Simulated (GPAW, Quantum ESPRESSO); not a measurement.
Consider TaC (Fm-3m).

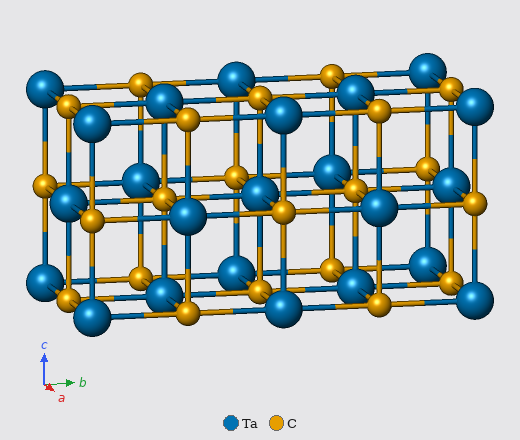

The structure (tantalum blue, carbon orange). 1×2×1 conventional cells are drawn. Some periodic images of atoms are drawn too.

```
Ta C
1.0
     0.00000    2.22300    2.22300
     2.22300    0.00000    2.22300
     2.22300    2.22300    0.00000
Ta C
1 1
Cartesian
  0.0000 0.0000 0.0000
  2.2230 2.2230 2.2230
```

Absorber: atom 2, with 6 Ta at 2.22 Å (octahedral, site symmetry m-3m). Method: Quantum ESPRESSO XSpectra, LDA, excited-electron core hole (neutral cell), 26-atom cell with 7.0 Å between holes, 5×5×5 k points, dipole transitions, Lorentzian half width 0.3 eV up to 4 eV, rising linearly to 2.5 eV at 25 eV, without spin-orbit coupling.

The database entry behind the starting cell differs from later determinations by our own check (0.1 to 0.3 % short, probably kX units), so it need not match the best structure at ambient conditions.

Question: Predict the near-edge structure at the C K edge.

Main maxima up to 24 eV above the zero (height): 3.1 eV (1.64) and 9.1 eV (1.64). A K edge sees empty p states; the first features are C p mixed into the empty d states of the Ta neighbours, and the broad ones above probably into the cations' higher empty bands. The total-energy difference is 286.15 eV. One term is added: -6.67 eV, since the hole is spin-paired here and a spin-polarised one costs that much less in the free atom (computed apart). The photon energy is then 279.48 eV. The functional leaves an error in such absolute values: in the free atom LDA prices this hole 2.9 eV below PBE (computed apart), and PBE is itself good to a few eV.

The C K spectrum (energy from the energy zero of the input (xe0, at the border of filled and empty states); intensity scaled to a mean of 1 over the first 20 eV; the points at xe0, where the cut of filled states can leave a spike, are interpolated):

```
E (eV)  intensity
  -2.0       0.05
  -0.5       0.18
   1.0       1.10
   2.5       1.55
   4.0       1.04
   5.5       0.89
   7.0       1.33
   8.5       1.59
  10.0       1.48
  11.5       1.33
  13.0       0.92
  14.5       0.63
  16.0       0.53
  17.5       0.43
  19.0       0.38
  20.5       0.40
  22.0       0.43
  23.5       0.49
  25.0       0.58
  26.5       0.68
  28.0       0.79
  29.5       0.80
  31.0       0.68
```

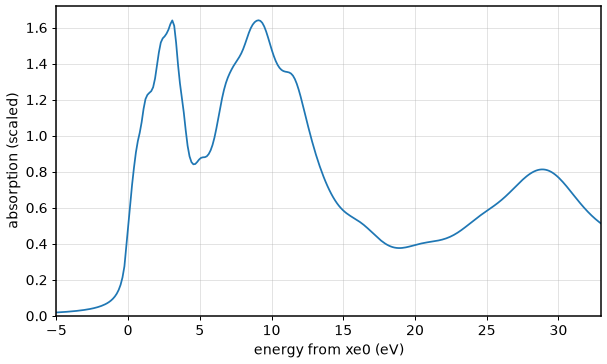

The C K edge.

The structure is a published determination, not relaxed.

Run times and hardware (LDA, TaC, cutoff 43 Ry), on shared hosts:

| program | run | atoms | k-mesh | core hole | hardware | wall time |
| --- | --- | --- | --- | --- | --- | --- |
| Quantum ESPRESSO's pw.x | SCF | 2 | 10×10×10 | – | 4 MPI ranks of Arm Neoverse V1 | 3.1 s |
| Quantum ESPRESSO's pw.x | SCF | 26 | 4×4×4 | XCH | 4 MPI ranks of Arm Neoverse V1 | 11 min |
| Quantum ESPRESSO's xspectra.x | a stored spectrum broadened anew | 26 | 5×5×5 | XCH | 1 thread of Arm Neoverse V1 | 2.2 s |

Each time is that of one step. Some steps read the files of earlier runs, which need not all be listed here.

[Banner, clock and machine lines of the logs are left out without a mark of their own.]

[Logs are printed without paths, hosts, clocks, repeated set-up lines and the standing remarks that a program may print on its own settings, such as how far it seeks lower states.]

[Hosts, paths, dates, database ids (printed as entryN), source tags and the programs' standing remarks are cut or masked in the printed files.]

[Lists of maxima count a maximum above −3 eV only where it reaches 4 % of the highest in the window and stands out from its surroundings by 2 % of it (1.5 % where it reaches 55 %); shoulders and weaker maxima are passed over, and of the rest the first, up to two pre-edge ones and the few strongest are named.]

[This study's Quantum ESPRESSO runs used version 7.5.]
